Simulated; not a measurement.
```cif
data_structure
_symmetry_space_group_name_H-M 'P 1'
_symmetry_Int_Tables_number 1
_cell_length_a 3.4997
_cell_length_b 3.4997
_cell_length_c 21.3531
_cell_angle_alpha 90.000
_cell_angle_beta 90.000
_cell_angle_gamma 120.000
_cell_volume 226.50
loop_
_atom_site_label
_atom_site_type_symbol
_atom_site_fract_x
_atom_site_fract_y
_atom_site_fract_z
_atom_site_occupancy
Te1 Te 0.00000 0.00000 0.08551 1
Te2 Te 0.33333 0.66667 0.59300 1
Te3 Te 0.33333 0.66667 0.23593 1
Te4 Te 0.33333 0.66667 0.76407 1
Te5 Te 0.33333 0.66667 0.40700 1
Te6 Te 0.00000 0.00000 0.91449 1
W1 W 0.00000 0.00000 0.67851 1
W2 W 0.00000 0.00000 0.32149 1
W3 W 0.33333 0.66667 0.00000 1
```

Space group P-6m2; a structure from a database of computed crystals, not necessarily the ambient phase; PAW files of the earlier set (soft_1).

Level of theory: DFT PBE+D3(BJ), scalar-relativistic, plane waves, PAW.

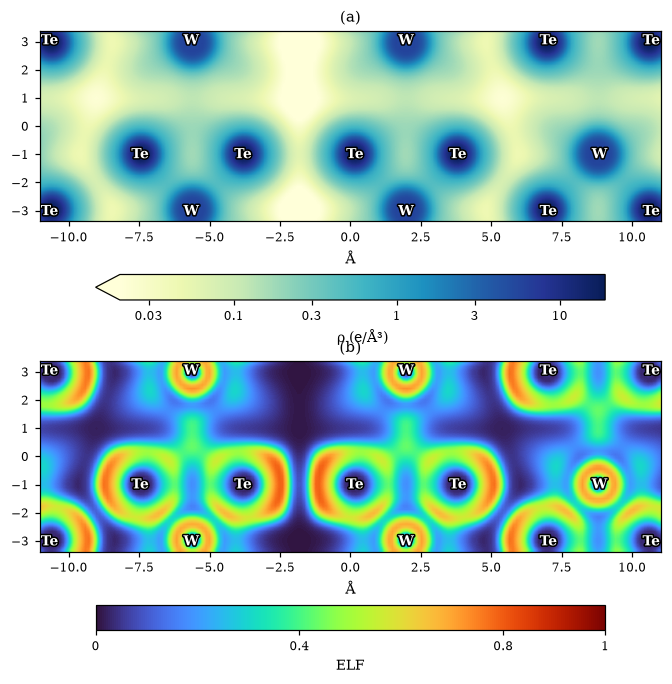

Te2W. (a) valence charge density (pseudo); (b) ELF on the (110) plane of the conventional cell.

Core electrons are frozen (PAW), and the valence fields are smoothed inside the atomic spheres.

Q: What do the fields say about this system?

A: The plane passes through Te and W nuclei. Te–W (2.72 Å): the density is about 0.48 e/Å³ at the midpoint; the ELF is about 0.60 at the midpoint. Between the atoms the lowest density in this plane is 0.008 e/Å³. The features right at W lie inside the PAW spheres, where the map follows smoothed inner orbitals and isn't to be read closely.

Q: Metal or insulator at this level of theory?

A: It is gapped, with a Kohn–Sham gap of 0.87 eV on the k-point mesh, an upper bound to the gap of this method.

Time and hardware: the PBE+D3(BJ) single point behind this (9 atoms in its input) took 29 s on 4 threads of Arm Neoverse N1, with a peak memory of 0.87 GiB. Launch command: `dft run input.yaml --threads 4 --pin off --max-ram 8192MiB --backend cpu --events-out ev --progress --plain --runs-dir out`. The host was shared with other jobs. The program was a development build.
